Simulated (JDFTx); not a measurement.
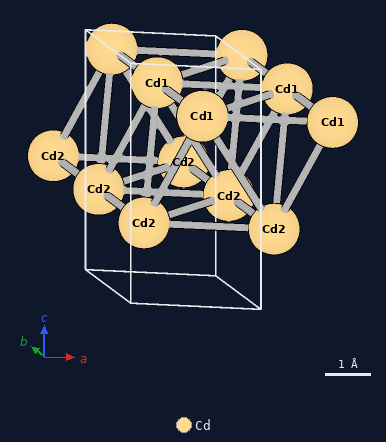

*The structure (ball-and-stick view of the cell of the calculation, repeated 2 × 3 × 1, seen slightly off an axis; atoms are numbered from 1 in the order of the input). An atom can appear more than once, as a periodic image.*

# Run report: Cd, band-structure run

The run: band-structure run of Cd (P6₃/mmc, 2 atoms in the cell). Method and program: Kohn-Sham DFT of a periodic cell, PBE, spin-orbit coupling, PseudoDojo-FR-PBE-0.4-standard, no spin polarisation (JDFTx 1.7.0 (patched build)).

The structure derives from an entry of the Crystallography Open Database.

Input:
```
lattice \
    5.6292484609    -2.8146242304     0.0000000000 \
    0.0000000000     4.8750721714     0.0000000000 \
    0.0000000000     0.0000000000    10.6158199640
coords-type Lattice
ion Cd     0.6666666667     0.3333333333     0.7500000000 1
ion Cd     0.3333333333     0.6666666667     0.2500000000 1

ion-species pseudo/Cd.upf
elec-cutoff 52 416
elec-ex-corr gga-PBE
elec-smearing Fermi 0.0018374661
elec-n-bands 56
spintype spin-orbit
electronic-minimize nIterations 30 energyDiffThreshold 1e-06
davidson-band-ratio 1.3
forces-output-coords Cartesian
include path.kpoints
symmetries none
fix-electron-density run.$VAR

dump-name bands.$VAR
dump End Ecomponents EigStats BandEigs Kpoints Forces
```

File path.kpoints:
```
kpoint +0.0000000000 +0.0000000000 +0.0000000000 0.020000000000
kpoint +0.0833333333 +0.0000000000 +0.0000000000 0.020000000000
kpoint +0.1666666667 +0.0000000000 +0.0000000000 0.020000000000
kpoint +0.2500000000 +0.0000000000 +0.0000000000 0.020000000000
kpoint +0.3333333333 +0.0000000000 +0.0000000000 0.020000000000
kpoint +0.4166666667 +0.0000000000 +0.0000000000 0.020000000000
kpoint +0.5000000000 +0.0000000000 +0.0000000000 0.020000000000
kpoint +0.4444444444 +0.1111111111 +0.0000000000 0.020000000000
kpoint +0.3888888889 +0.2222222222 +0.0000000000 0.020000000000
kpoint +0.3333333333 +0.3333333333 +0.0000000000 0.020000000000
kpoint +0.2916666667 +0.2916666667 +0.0000000000 0.020000000000
kpoint +0.2500000000 +0.2500000000 +0.0000000000 0.020000000000
kpoint +0.2083333333 +0.2083333333 +0.0000000000 0.020000000000
kpoint +0.1666666667 +0.1666666667 +0.0000000000 0.020000000000
kpoint +0.1250000000 +0.1250000000 +0.0000000000 0.020000000000
kpoint +0.0833333333 +0.0833333333 +0.0000000000 0.020000000000
kpoint +0.0416666667 +0.0416666667 +0.0000000000 0.020000000000
kpoint +0.0000000000 +0.0000000000 +0.0000000000 0.020000000000
kpoint +0.0000000000 +0.0000000000 +0.1666666667 0.020000000000
kpoint +0.0000000000 +0.0000000000 +0.3333333333 0.020000000000
kpoint +0.0000000000 +0.0000000000 +0.5000000000 0.020000000000
kpoint +0.0714285714 +0.0000000000 +0.5000000000 0.020000000000
kpoint +0.1428571429 +0.0000000000 +0.5000000000 0.020000000000
kpoint +0.2142857143 +0.0000000000 +0.5000000000 0.020000000000
kpoint +0.2857142857 +0.0000000000 +0.5000000000 0.020000000000
kpoint +0.3571428571 +0.0000000000 +0.5000000000 0.020000000000
kpoint +0.4285714286 +0.0000000000 +0.5000000000 0.020000000000
kpoint +0.5000000000 +0.0000000000 +0.5000000000 0.020000000000
kpoint +0.4583333333 +0.0833333333 +0.5000000000 0.020000000000
kpoint +0.4166666667 +0.1666666667 +0.5000000000 0.020000000000
kpoint +0.3750000000 +0.2500000000 +0.5000000000 0.020000000000
kpoint +0.3333333333 +0.3333333333 +0.5000000000 0.020000000000
kpoint +0.3000000000 +0.3000000000 +0.5000000000 0.020000000000
kpoint +0.2666666667 +0.2666666667 +0.5000000000 0.020000000000
kpoint +0.2333333333 +0.2333333333 +0.5000000000 0.020000000000
kpoint +0.2000000000 +0.2000000000 +0.5000000000 0.020000000000
kpoint +0.1666666667 +0.1666666667 +0.5000000000 0.020000000000
kpoint +0.1333333333 +0.1333333333 +0.5000000000 0.020000000000
kpoint +0.1000000000 +0.1000000000 +0.5000000000 0.020000000000
kpoint +0.0666666667 +0.0666666667 +0.5000000000 0.020000000000
kpoint +0.0333333333 +0.0333333333 +0.5000000000 0.020000000000
kpoint +0.0000000000 +0.0000000000 +0.5000000000 0.020000000000
kpoint +0.5000000000 +0.0000000000 +0.5000000000 0.020000000000
kpoint +0.5000000000 +0.0000000000 +0.3333333333 0.020000000000
kpoint +0.5000000000 +0.0000000000 +0.1666666667 0.020000000000
kpoint +0.5000000000 +0.0000000000 +0.0000000000 0.020000000000
kpoint +0.3333333333 +0.3333333333 +0.0000000000 0.020000000000
kpoint +0.3333333333 +0.3333333333 +0.1666666667 0.020000000000
kpoint +0.3333333333 +0.3333333333 +0.3333333333 0.020000000000
kpoint +0.3333333333 +0.3333333333 +0.5000000000 0.020000000000
```

Hardware: 1 thread of Intel Xeon (Sapphire Rapids), 32 GiB of memory available, shared host.

Launch command:
```bash
jdftx -c 1 -i bands.in -o bands.out
```

What the program printed:
```
*************** JDFTx 1.7.0 (patched build) ***************

Input parsed successfully to the following command list (including defaults):
[... the input with its defaults ...]

---------- Initializing the Grid ----------
R =
[      5.62925     -2.81462            0  ]
[            0      4.87507            0  ]
[            0            0      10.6158  ]
unit cell volume = 291.33
G =
[    1.11617    0.64442         -0  ]
[          0    1.28884          0  ]
[          0         -0    0.59187  ]
Minimum fftbox size, Smin = [  52  52  100  ]
Chosen fftbox size, S = [  54  54  100  ]

---------- Initializing tighter grid for wavefunction operations ----------
R =
[      5.62925     -2.81462            0  ]
[            0      4.87507            0  ]
[            0            0      10.6158  ]
unit cell volume = 291.33
G =
[    1.11617    0.64442         -0  ]
[          0    1.28884          0  ]
[          0         -0    0.59187  ]
Minimum fftbox size, Smin = [  40  40  72  ]
Chosen fftbox size, S = [  40  40  72  ]

---------- Exchange Correlation functional ----------
Initalized PBE GGA exchange.
Initalized PBE GGA correlation.

---------- Setting up pseudopotentials ----------
Width of ionic core gaussian charges (only for fluid interactions / plotting) set to 0

Reading pseudopotential file 'pseudo/Cd.upf':
  'Cd' pseudopotential, 'PBE' functional
  Generated using ONCVPSP code by D. R. Hamann
  20 valence electrons, 6 orbitals, 10 projectors, 1001 radial grid points, with lMax = 2
    4S    l: 0   occupation:  2.0   eigenvalue: -3.889933
    4P    l: 1   occupation:  4.0   eigenvalue: -2.393455
    4P    l: 1   occupation:  2.0   eigenvalue: -2.607452
    4D    l: 2   occupation:  6.0   eigenvalue: -0.420998
    4D    l: 2   occupation:  4.0   eigenvalue: -0.446591
    5S    l: 0   occupation:  2.0   eigenvalue: -0.207998
  Core radius for overlap checks: 1.32 bohrs.

Initialized 1 species with 2 total atoms.

Folded 50 k-points by 1x1x1 to 50 k-points.

---------- Setting up k-points, bands, fillings ----------
No reducable k-points.
Computing the number of bands and number of electrons
Calculating initial fillings.
nElectrons:  40.000000   nBands: 56   nStates: 50

----- Setting up reduced wavefunction bases (one per k-point) -----
average nbasis = 5213.520 , ideal nbasis = 5217.759

---------- Setting up ewald sum ----------
Optimum gaussian width for ewald sums = 2.356134 bohr.
Real space sum over 1521 unit cells with max indices [  6  6  4  ]
Reciprocal space sum over 2057 terms with max indices [  5  5  8  ]

---------- Allocating electronic variables ----------
Reading n from file 'run.n' ... done
Initializing wave functions:  linear combination of atomic orbitals
Note: number of bands (56) exceeds available atomic orbitals (40)

----------- Band structure minimization -------------
Minimization will be done independently for each quantum number.

---- Minimization of quantum number:     0  [ +0.0000000 +0.0000000 +0.0000000 ]  0.020000000 ----
BandDavidson: Iter:   0  Eband: -0.208112155988924
BandDavidson: Iter:   1  Eband: -0.253408695054370  dEband: -4.529654e-02
BandDavidson: Iter:   2  Eband: -0.263301053206344  dEband: -9.892358e-03
BandDavidson: Iter:   3  Eband: -0.265891366036642  dEband: -2.590313e-03
[... 740 lines of inner loops ...]
BandDavidson: Iter:   8  Eband: -0.314879856701160  dEband: -1.360390e-06
BandDavidson: Iter:   9  Eband: -0.314880593505742  dEband: -7.368046e-07
BandDavidson: Converged (dEband<1.000000e-06)
	FillingsUpdate:  mu: +0.549102230  nElectrons: 40.000000
WARNING: these k-points are no uniform mesh, so that mu and the fillings of partly filled bands are only those of these points: take mu from the calculation that made the density or potential.

Dumping 'bands.eigStats' ...
	eMin: -3.242868 at state 17 ( [ +0.000000 +0.000000 +0.000000 ] spin 0 )
	HOMO: +0.548426 at state 9 ( [ +0.333333 +0.333333 +0.000000 ] spin 0 )
	mu  : +0.549102
	LUMO: +0.549378 at state 42 ( [ +0.500000 +0.000000 +0.500000 ] spin 0 )
	eMax: +1.196466 at state 46 ( [ +0.333333 +0.333333 +0.000000 ] spin 0 )
	HOMO-LUMO gap: +0.000952
	Optical gap  : +0.012349 at state 9 ( [ +0.333333 +0.333333 +0.000000 ] spin 0 )
Done!
```

Summary:

- outcome: converged
- space group (tolerance 0.01 Å): P6₃/mmc (194)
- electrons treated: 40
- gap on the band path: 0.00 eV
- wall time: 3.3 min
- peak memory: 0.63 GiB

Remarks:

Points of doubt noted for this run: coarse mesh. The k-point mesh is coarse for a cell of this size, so the results may not be converged.
